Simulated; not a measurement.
# What other settings do to the phonons of Ca2Si (Fm-3m)

Which inputs matter for the phonons of Ca2Si (Fm-3m), and which break the run?

Calculated with an electronic-structure code; DFT LDA, scalar-relativistic, plane waves, PAW.

### 1. The starting structure

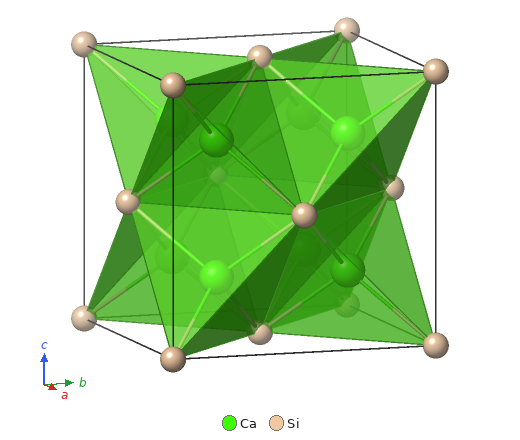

The starting structure, seen slightly off an axis (calcium green, silicon light orange). This picture shows the conventional cell, with its axes. Some periodic images of atoms are drawn too.

### 2. Zone-centre response

The cell comes from relaxations at this level that are not shown. The zone centre comes first: it holds the modes that light can see, as far as symmetry allows. The response to a homogeneous field gives the Born charges and the dielectric tensor, and its change with displacement the Raman tensors.

input.yaml

```yaml
crystal:
  lattice:
    - [0.0, 3.5012253204, 3.5012253204]
    - [3.5012253204, 0.0, 3.5012253204]
    - [3.5012253204, 3.5012253204, 0.0]
  atoms:
    - { symbol: Ca, position: [0.75, 0.75, 0.75] }
    - { symbol: Ca, position: [0.25, 0.25, 0.25] }
    - { symbol: Si, position: [0.0, 0.0, 0.0] }
kpoints:
  mp_grid: { grid: [8, 8, 8] }
hamiltonian:
  xc: lda
scf:
  occupations: { method: fixed }
output:
  eigenvalues: true
phonons:
  method: dfpt
  dielectric: true
  rigid_motions: translations
  raman: true
```

Command:

```sh
$ dft run input.yaml --threads 4 --pin off --max-ram 7168MiB --backend cpu --events-out ev --progress --plain --runs-dir out
```

Numbers of over 12 decimals in the logs are rounded to 6 here.

The log of the run:

```text
Engine: dft, aarch64-unknown-linux-gnu
Pseudopotentials: kind: paw
Pseudopotential: Ca, paw, valence charge 10, recommended cutoff 420 eV (normal), Ca.paw
Pseudopotential: Si, paw, valence charge 4, recommended cutoff 420 eV (normal), Si.paw
Functional definition: SPW92
  exchange = slater_x
  correlation = pw_c
Crystal: 3 atoms, lattice volume = 85.840 Å³
Basis set: ecut = 420 eV, 1687 PW (Γ), exchange–correlation on 72×72×72 points (8 copies of the dense FFT grid, shifted against one another)
Bands: 16, of which v1, the nominal top of the filled ones, is band 12 counted from 1 (11 counted from 0)
Symmetry: 48 space group operations
k-points: 95 of 512 (irreducible under 4 space group operations, time reversal used)
Non-local potential: Ca, projectors of the file, l = 0: 3, l = 1: 2, l = 2: 2
Non-local potential: Si, projectors of the file, l = 0: 2, l = 1: 2, l = 2: 2
PAW form: soft (Blöchl's): semilocal exchange-correlation on the pseudo side does not see the compensation charge
PAW frozen core: Ca, regenerated for the run's functional, and the local potential with it (the file was generated under x = pbe(κ = 0.804, μ = 0.219515), c = pbe(β = 0.066725))
PAW frozen core: Si, regenerated for the run's functional, and the local potential with it (the file was generated under x = pbe(κ = 0.804, μ = 0.219515), c = pbe(β = 0.066725))
PAW one-centre angular grid: Ca, 110 points (default); XC on 64 Gauss nodes
PAW one-centre angular grid: Si, 110 points (default); XC on 64 Gauss nodes
Initial density: superposition of atomic densities (neutral atoms: chi_scale 0, normalization atom), corrected by the library's trained network
Initial wavefunctions: pseudopotential atomic-orbital guess
Functional: x = slater, c = lda
SCF iter   1: F=—  HF=-4155.331118 eV  |F-HF|=—  |Δ(HF+E_count)|=         —  Δρ=4.53e-3  dr2=1.32e-2  ethr=1.77e-3  ⟨swp⟩=4.0  Hψ=7226  notcnv=0  defer=86
preconditioner: auto → none  [insulator: Δε(μ)=0.366 eV  Ē_g=4.555 eV  n_scr=14 (ndim 8)  ℏωp=11.3 eV  f_vac=0.000  ε∞_Penn≈7.2]
SCF iter   2: F=—  HF=-4155.329578 eV  |F-HF|=—  |Δ(HF+E_count)|=   1.54e-3  Δρ=2.17e-3  dr2=2.36e-3  ethr=5.52e-5  ⟨swp⟩=2.1  Hψ=2590  notcnv=0  defer=183
SCF iter   3: F=—  HF=-4155.329536 eV  |F-HF|=—  |Δ(HF+E_count)|=   4.21e-5  Δρ=4.05e-4  dr2=2.16e-4  ethr=9.85e-6  ⟨swp⟩=2.8  Hψ=2049  notcnv=0  defer=188
SCF iter   4: F=—  HF=-4155.329501 eV  |F-HF|=—  |Δ(HF+E_count)|=   3.51e-5  Δρ=1.05e-4  dr2=2.52e-5  ethr=8.98e-7  ⟨swp⟩=2.0  Hψ=1937  notcnv=0  defer=103
SCF iter   5: F=—  HF=-4155.329493 eV  |F-HF|=—  |Δ(HF+E_count)|=   7.85e-6  Δρ=1.88e-5  dr2=4.73e-7  ethr=1.05e-7  ⟨swp⟩=2.0  Hψ=1891  notcnv=0  defer=13
SCF iter   6: F=—  HF=-4155.329494 eV  |F-HF|=—  |Δ(HF+E_count)|=   9.36e-7  Δρ=1.36e-6  dr2=1.81e-9  ethr=1.97e-9  ⟨swp⟩=2.0  Hψ=1892  notcnv=0  defer=12
SCF iter   7: F=-4155.329494 eV  HF=-4155.329494 eV  |F-HF|=1.55e-11  |Δ(HF+E_count)|=   1.35e-9  Δρ=1.96e-7  dr2=3.07e-11  ethr=1.00e-12  ⟨swp⟩=9.7  Hψ=10539  notcnv=0
SCF 1 converged in 7 iterations: F = -4155.329494 eV  dr2 = 3.07e-11
  greatest PAW one-centre occupation: 0.996 electrons in one spin orbital (limit 2), on the Ca atom at site 1 (counted from 0), in its partial waves of l = 0
DFPT response loops at Γ: preconditioner auto → Resta (q_TF=auto, 2.206 Å⁻¹)  ε∞=12.2 (no band partly filled); β = 1.00, the filter's whole step (`scf.mixing.beta` (0.50) is not read by the response loops at its default; to damp them type it under 1.00, their step now; it binds the ground state too); Broyden in place of MSR1
── the response to a field inside a basis, on 10×10×10 k-points: an SCF that follows is theirs, and a resumed run solves both again ──
Bands: 13, of which v1, the nominal top of the filled ones, is band 12 counted from 1 (11 counted from 0)
k-points: 110
Initial density: handed on by an earlier stage of this run
Initial wavefunctions: pseudopotential atomic-orbital guess (no wavefunctions were taken with the density)
Eigensolver: Dense (110 Hₖ)
SCF iter   1: F=—  HF=-4155.327399 eV  |F-HF|=—  |Δ(HF+E_count)|=         —  Δρ=5.05e-5  dr2=2.72e-6  ethr=1.00e-1
preconditioner: auto → none  [insulator: Δε(μ)=0.411 eV  Ē_g=3.485 eV  n_scr=14 (ndim 8)  ℏωp=11.3 eV  f_vac=0.000  ε∞_Penn≈11.6]
SCF iter   2: F=—  HF=-4155.327399 eV  |F-HF|=—  |Δ(HF+E_count)|=   1.38e-7  Δρ=2.38e-5  dr2=3.31e-7  ethr=1.13e-8
SCF iter   3: F=—  HF=-4155.327399 eV  |F-HF|=—  |Δ(HF+E_count)|=   2.48e-8  Δρ=1.16e-5  dr2=6.62e-8  ethr=1.38e-9
SCF iter   4: F=—  HF=-4155.327399 eV  |F-HF|=—  |Δ(HF+E_count)|=   2.96e-8  Δρ=1.85e-6  dr2=6.15e-10  ethr=2.76e-10
SCF iter   5: F=-4155.327399 eV  HF=-4155.327399 eV  |F-HF|=4.55e-11  |Δ(HF+E_count)|=   1.40e-9  Δρ=3.41e-7  dr2=2.95e-11  ethr=2.56e-12
SCF 1 converged in 5 iterations: F = -4155.327399 eV  dr2 = 2.95e-11
DFPT response loops at Γ: preconditioner auto → Resta (q_TF=auto, 2.206 Å⁻¹)  ε∞=12.1 (no band partly filled); β = 1.00, the filter's whole step (`scf.mixing.beta` (0.50) is not read by the response loops at its default; to damp them type it under 1.00, their step now; it binds the ground state too); Broyden in place of MSR1
DFPT response loops at Γ: mixed as the last ones told, above
WARN: field response: ε∞ stands inside a basis, on 10×10×10 points; the force constants stand on the 8×8×8 k-mesh, whose period is 10.71 times the interband length at k = (0.0000, -0.5000, -0.5000), direct gap 0.401 eV, under 14: take them and everything formed from them as unconverged, and compare with a denser kpoints.mp_grid
SCF converged after 7 iterations
Free energy (F): -4155.329494 eV
Harris-Foulkes:  -4155.329494 eV  (|F-HF|=1.55e-11)
Internal energy: -4155.329494 eV  (E = F + TS)
E sigma→0 (E₀):  -4155.329494 eV
Fermi energy:    5.471334 eV
--- Per-component energies (eV) ---
  E_band       = -302.002536
  E_kinetic    = 595.178026
  E_local      = -1652.510757  (includes V_loc(G=0)·N_el)
  E_nonlocal   = 161.474405
  E_hartree    = 557.625300
  E_xc         = -324.860875
  E_vxc        = -386.636250  (∫ρ·V_xc dr)
  E_paw        = -2118.626488  (= ΣΔE_a)
  E_vpaw       = -134.758578  (= ΣTr[D̂ρ^β])
  E_aug_tail   = -0.000005  (compensation charges beyond the density's cutoff)
  E_ewald      = -1374.259764
  E_core_change = 0.650662  (= ΣΔE_core)
  E_smearing   = -0.000000  (= −TS)
  E_closure    = 0.000000  (closes the sum)
  Σ components = -4155.329494   (vs F -4155.329494, Δ=0.00e0)
--- Band table (eV; the first three rows and the last of 95) ---
  k-point 0: bands = [... 8 lower, -1.2458, 4.9466, 4.9466, 4.9466, 7.1766, 7.1766, 7.3569, 10.4557]
  k-point 1: bands = [... 8 lower, -1.1484, 4.6118, 5.0005, 5.0005, 7.2298, 7.2298, 7.8934, 9.9239]
  k-point 2: bands = [... 8 lower, -0.8948, 4.0544, 5.1350, 5.1350, 7.3968, 7.3968, 8.6036, 9.5024]
  k-point 94: bands = [... 8 lower, -0.2395, 4.1884, 4.1884, 5.1419, 6.4728, 8.0068, 8.0068, 8.9029]
--- Phonons (Γ-DFPT): 2 representative perturbations + reference, on 95 of 512 k-points (Σ response iterations 6) ---
  k mesh reduced under 4 symmetry operations, with k and −k counted as one. Each operation leaves every solved perturbation unchanged. A smaller set is not considered because the run solves the response to a homogeneous field
  ASR residual: 4.203e-5 → 0.000e0 eV/Å²; symmetrization residual: 4.229e-6 eV/Å²
  ASR residual per site (eV/Å²): 4.20e-5 4.20e-5 2.19e-6
  Γ frequencies (cm⁻¹): 0.00 0.00 0.00 195.33 195.33 195.33 228.38 228.38 228.38
  ε∞ (high-frequency dielectric tensor):
       13.736404     0.000000     0.000000
        0.000000    13.736404     0.000000
        0.000000     0.000000    13.736404
  ε⁰ (static dielectric tensor: ions relaxed, cell fixed):
       21.606425     0.000000    -0.000000
        0.000000    21.606425     0.000000
       -0.000000     0.000000    21.606425
  ε⁰ − ε∞ (ionic part):
        7.870021     0.000000    -0.000000
        0.000000     7.870021     0.000000
       -0.000000     0.000000     7.870021
  softest optical mode at Γ: 195.33 cm⁻¹; the repairs (sum rule, projections) moved no ω² at Γ by more than (0.81 cm⁻¹)²
  Born effective charges Z* (e; rows j = field, columns β = displacement):
    site 0:
         1.92956    0.00000    0.00000
         0.00000    1.92956    0.00000
         0.00000    0.00000    1.92956
    site 1:
         1.92956    0.00000   -0.00000
         0.00000    1.92956   -0.00000
         0.00000    0.00000    1.92956
    site 2:
        -3.85913   -0.00000    0.00000
        -0.00000   -3.85913    0.00000
        -0.00000   -0.00000   -3.85913
  Z* charge neutrality: 8.792e-4 e pre-enforcement
  solved inside a basis spanned on kpoints, on 10×10×10 k-points transformed towards the longest dipole: ε∞ is read to err by 3.9e-2, Z* by 1.3e-2 e (field_mesh: kpoints solves on kpoints); Z* is corrected for what the basis lacks
  Raman tensors (in the event stream and the table raman_tensors.tsv): an entry may err by 9.7e-2 Å², one of the second-order susceptibility by 2.0e-17 pm/V (basis, points and sum rule); their sum over the sites missed zero by 5.181e-16 Å² ahead of its enforcement
  optical modes at Γ without the LO–TO term, one row a degenerate level:
      ω (cm⁻¹)  modes    IR ((D/Å)²/amu)  static Raman (Å⁴/amu)  depolarisation
        195.33      3             0.0000              3130.1293           0.750
        228.38      3            49.5613                 0.0000               —
  optical modes at Γ + LO–TO along q̂ = [1.0000, 0.0000, 0.0000]:
      ω (cm⁻¹)  modes    IR ((D/Å)²/amu)  static Raman (Å⁴/amu)  depolarisation
        195.33      3             0.0000              3130.1293           0.750
        228.38      2            33.0409                 0.0000               —
        286.43      1            16.5204                 0.0000               —
  optical modes at Γ + LO–TO along q̂ = [0.0000, 1.0000, 0.0000]:
      ω (cm⁻¹)  modes    IR ((D/Å)²/amu)  static Raman (Å⁴/amu)  depolarisation
        195.33      3             0.0000              3130.1293           0.750
        228.38      2            33.0409                 0.0000               —
        286.43      1            16.5204                 0.0000               —
  optical modes at Γ + LO–TO along q̂ = [0.0000, 0.0000, 1.0000]:
      ω (cm⁻¹)  modes    IR ((D/Å)²/amu)  static Raman (Å⁴/amu)  depolarisation
        195.33      3             0.0000              3130.1293           0.750
        228.38      2            33.0409                 0.0000               —
        286.43      1            16.5204                 0.0000               —
```

It took 2.3 min on 4 threads of Arm Neoverse V2, shared host; peak memory 1.1 GiB.

This step gave:

```
gap on the k-mesh                                       : 0.4009 eV
volume per atom                                         : 28.61 Å³
sum-rule residual before enforcement                    : 4.20e-5 eV/Å²
miss of the charge sum rule                             : 8.79e-4 e
estimated error of the dielectric tensor                : 0.03934
estimated error of the Born charges                     : 0.01345 e
point group                                             : m-3m
highest optical mode at the zone centre (no LO-TO term) : 228.4 cm⁻¹
lowest optical zone-centre mode                         : 195.3 cm⁻¹
mean high-frequency dielectric constant                 : 13.74
largest Born charge (third of the trace)                : -3.859 e
mean static dielectric constant                         : 21.61
top of the zone-centre spectrum with the field          : 286.4 cm⁻¹
```

Without the LO-TO term. Patterns of degenerate modes are one choice out of their space. Modes at Γ, with each element's share of the kinetic energy:

```tsv
mode	frequency (cm⁻¹)	symmetry	Ca %	Si %
1	0.0	acoustic	74	26
2	0.0	acoustic	74	26
3	0.0	acoustic	74	26
4	195.3	T2g	100	0
5	195.3	T2g	100	0
6	195.3	T2g	100	0
7	228.4	T1u	26	74
8	228.4	T1u	26	74
9	228.4	T1u	26	74
```

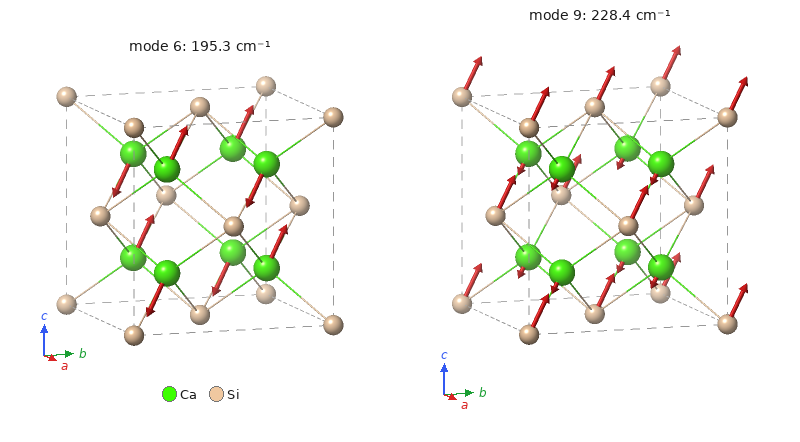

Displacement patterns of modes 6 and 9 at Γ; arrows are exaggerated. Some periodic images of atoms are drawn too.

Before it was imposed, the acoustic sum rule was missed by 4.2e-5 eV/Å² and the charge sum rule by 8.8e-4 e. Small misses are needed for a sound result but don't prove that mesh and cutoff are converged. The lowest optical mode is real, 195 cm⁻¹.

The log warns of the k mesh: “the force constants stand on the 8×8×8 k-mesh, whose period is 10.71 times the interband length at k = (0.0000, -0.5000, -0.5000), direct gap 0.401 eV, under 14: take them and everything formed from them as unconverged”.

### 3. Response at finite wavevector

Stability and thermal properties need the whole zone. Linear response on a 2×2×2 q mesh gives force constants as far as a supercell of that size would, and the tensors from the zone-centre run are typed in so that the long-range dipole term is interpolated apart.

input.yaml, the sections that differ from step 2:

```yaml
phonons:
  method: dfpt
  qmesh: [2, 2, 2]
  temperatures: { t_max: 1000, t_step: 50 }
  qpath:
    path:
      - [[0.0, 0.0, 0.0], [0.5, 0.0, 0.5], [0.625, 0.25, 0.625]]
      - [[0.375, 0.375, 0.75], [0.0, 0.0, 0.0], [0.5, 0.5, 0.5], [0.5, 0.25, 0.75], [0.5, 0.0, 0.5]]
    npoints: 10
  non_analytic_term:
    high_frequency_dielectric_tensor: [[13.7364, 0.0, 0.0], [0.0, 13.7364, 0.0], [0.0, 0.0, 13.7364]]
    born_effective_charges:
      - { species: Ca, tensor: [[1.9296, 0.0, 0.0], [0.0, 1.9296, 0.0], [0.0, 0.0, 1.9296]] }
      - { species: Ca, tensor: [[1.9296, 0.0, 0.0], [0.0, 1.9296, 0.0], [0.0, 0.0, 1.9296]] }
      - { species: Si, tensor: [[-3.8591, 0.0, 0.0], [0.0, -3.8591, 0.0], [0.0, 0.0, -3.8591]] }
    source: "zone-centre run at this cell"
# crystal, kpoints, hamiltonian, scf, output: as in step 2
```

The log of the run:

```text
Warning: phonons: the dynamical matrix that this run interpolates holds no multipole term above the dipole-dipole one, and a site of this crystal is no centre of inversion, so its interpolated transverse optical and acoustic branches and sound speeds can stay off near Gamma, and the density of states and the thermodynamics with them. What a run solves at a wave vector of phonons.qpoints, Gamma apart, where the deck admits one, is free of this, and under fd what a larger phonons.supercell samples
[...]
Crystal: 3 atoms, lattice volume = 85.840 Å³
Basis set: ecut = 420 eV, 1687 PW (Γ), exchange–correlation on 72×72×72 points (8 copies of the dense FFT grid, shifted against one another)
Bands: 16, of which v1, the nominal top of the filled ones, is band 12 counted from 1 (11 counted from 0)
Symmetry: 48 space group operations
k-points: 29 of 512
[...]
SCF iter   1: F=—  HF=-4155.331123 eV  |F-HF|=—  |Δ(HF+E_count)|=         —  Δρ=4.53e-3  dr2=1.32e-2  ethr=1.77e-3  ⟨swp⟩=4.0  Hψ=2206  notcnv=0  defer=26
[...]
SCF iter   8: F=-4155.329494 eV  HF=-4155.329494 eV  |F-HF|=0.00e0  |Δ(HF+E_count)|=  7.28e-12  Δρ=1.92e-8  dr2=1.85e-13  ethr=1.00e-12  ⟨swp⟩=8.8  Hψ=2876  notcnv=0
SCF 1 converged in 8 iterations: F = -4155.329494 eV  dr2 = 1.85e-13
[...]
NSCF: frozen V_eff on 29 k-points
[...]
DFPT response loops at q = (0, 0, 0) (fractional): preconditioner auto → Resta (q_TF=auto, 2.206 Å⁻¹)  ε∞=12.2 (no band partly filled); β = 1.00, the filter's whole step (`scf.mixing.beta` (0.50) is not read by the response loops at its default; to damp them type it under 1.00, their step now; it binds the ground state too); Broyden in place of MSR1
[...]
SCF converged after 8 iterations
Free energy (F): -4155.329494 eV
[...]
Internal energy: -4155.329494 eV  (E = F + TS)
E sigma→0 (E₀):  -4155.329494 eV
Fermi energy:    5.471336 eV
[...]
--- Band table (eV; the first three rows and the last of 29) ---
  k-point 0: bands = [... 8 lower, -1.2458, 4.9466, 4.9466, 4.9466, 7.1766, 7.1766, 7.3569, 10.4557]
  k-point 1: bands = [... 8 lower, -1.1484, 4.6118, 5.0005, 5.0005, 7.2298, 7.2298, 7.8934, 9.9239]
  k-point 2: bands = [... 8 lower, -0.8948, 4.0545, 5.1350, 5.1350, 7.3968, 7.3968, 8.6036, 9.5024]
  k-point 28: bands = [... 8 lower, -0.2395, 4.1884, 4.1884, 5.1419, 6.4728, 8.0068, 8.0068, 8.9029]
--- Phonons (Γ-DFPT): 2 representative perturbations + reference (Σ response iterations 6) ---
  ASR residual: 2.274e-5 → 0.000e0 eV/Å²; symmetrization residual: 3.390e-6 eV/Å²
  ASR residual per site (eV/Å²): 2.27e-5 2.27e-5 4.91e-6
  Γ frequencies (cm⁻¹): 0.00 0.00 0.00 195.33 195.33 195.33 228.38 228.38 228.38
--- Phonons (arbitrary-q DFPT): 3 irreducible q on the 2×2×2 mesh ---
  q = [0.0000, 0.0000, 0.0000] (star 1, of the zone-centre solve; hermiticity 1.70e-6, symmetrization 4.31e-14): -0.00 -0.00 -0.00 195.33 195.33 195.33 228.38 228.38 228.38
  q = [0.0000, 0.0000, -0.5000] (star 4, 2 solved perturbations on 150 of 512 k-point pairs; hermiticity 8.32e-7, symmetrization 1.65e-13): 115.16 115.16 148.59 166.97 166.97 190.79 222.87 222.87 248.58
  q = [0.0000, -0.5000, -0.5000] (star 3, 4 solved perturbations in 308 linear systems a pass and spin channel, the states on 95 of 512 k-point pairs; hermiticity 5.06e-7, symmetrization 1.57e-13): 79.35 110.19 110.19 171.96 171.96 226.70 226.70 243.23 246.69
  sum rule: each row above includes the acoustic sum rule's correction from the zone centre's row sums; it moved no ω² by more than (0.39 cm⁻¹)²
  mesh force constants: q→R imaginary residual 4.01e-17; ASR residual 2.274e-5 → 0.000e0 eV/Å²; symmetrization residual 2.665e-15 eV/Å²
  interpolated dispersion: 63 rows × 9 modes
  density of states and harmonic sums: on the 16×16×16 q-mesh, interpolated from the force constants of a 2×2×2 supercell (with the dipole–dipole term of supplied tensors)
  largest difference from the sums on the solved wave vectors: F 7.28e-2 eV, S 1.05e-4 and C_V 3.22e-5 eV/K
  zero-point energy: 0.098118 eV/cell   skipped modes (ω ≤ 0): 3   left out of the sums: 8.14e-5 of the cell's modes: C_V's classical limit lies that fraction below 3 k_B per atom; for a crystal, a wire or a layer, F and S can be off by more, and a phonons.interpolated_qmesh denser along its periods is the remedy for the sampling
```

The job ended after 25 s (4 threads; peak memory 0.77 GiB; 95 s of CPU time).

This step gave:

```yaml
sum_rule_residual_before_enforcement: 2.27e-5 eV/Å²
lowest_frequency_on_the_path: 0 cm⁻¹
highest_frequency_on_the_path_or_at_a_solved_wavevector: 286.4 cm⁻¹
mean_frequency: 175.9 cm⁻¹
debye_temperature_second_moment: 342 K
logarithmic_mean_frequency: 165.8 cm⁻¹
lowest_mode_on_the_q_mesh_acoustic_modes_at_gamma_apart: 79.35 cm⁻¹
zero_point_energy_per_atom: 32.71 meV
heat_capacity_at_300_k: 23.40 J/(mol atoms K)
vibrational_entropy_at_300_k: 31.45 J/(mol atoms K)
```

Frequencies (cm⁻¹) solved at each irreducible wavevector; negative means imaginary. Frequencies by wavevector, by row:

```tsv
q in reciprocal lattice units	star	mode 1	mode 2	mode 3	mode 4	mode 5	mode 6	mode 7	mode 8	mode 9
0 0 0	1	0	0	0	195.3	195.3	195.3	228.4	228.4	228.4
0 0 -0.5	4	115.2	115.2	148.6	167	167	190.8	222.9	222.9	248.6
0 -0.5 -0.5	3	79.3	110.2	110.2	172	172	226.7	226.7	243.2	246.7
```

Symmetry leaves 3 wavevectors to solve. The lowest mode among them, the acoustic zeros apart, lies at q = (0, -0.5, -0.5) and is real, 79.3 cm⁻¹.

### 4. Test: Raman on, field off

The change under test: Raman on, field off. Against the base run the input also has no q mesh and a cap on SCF iterations.

input.yaml, the sections that differ from step 3:

```yaml
scf:
  occupations: { method: fixed }
  max_iter: 70
phonons:
  method: dfpt
  dielectric: false
  raman: true
# crystal, kpoints, hamiltonian, output: as in step 3
```

The log of the run:

```text
Error: invalid value for `phonons.raman`: set without dielectric: true under method: dfpt — Raman tensors are formed of the response to a field; remove raman, or set dielectric: true
```

Wall time 0.01 s (4 threads); peak memory 0.16 GiB.

The input was rejected at the start.

The program's message: “Error: invalid value for `phonons.raman`: set without dielectric: true under method: dfpt — Raman tensors are formed of the response to a field; remove raman, or set dielectric: true”

The fault put into the input: Raman tensors without the field response.

(Continued in part 2 of 3.)

[Logs are printed without paths, hosts, clocks, repeated set-up lines and the standing remarks that a program may print on its own settings, such as how far it seeks lower states.]

[Hosts, paths, dates, database ids (printed as entryN), source tags and the programs' standing remarks are cut or masked in the printed files.]
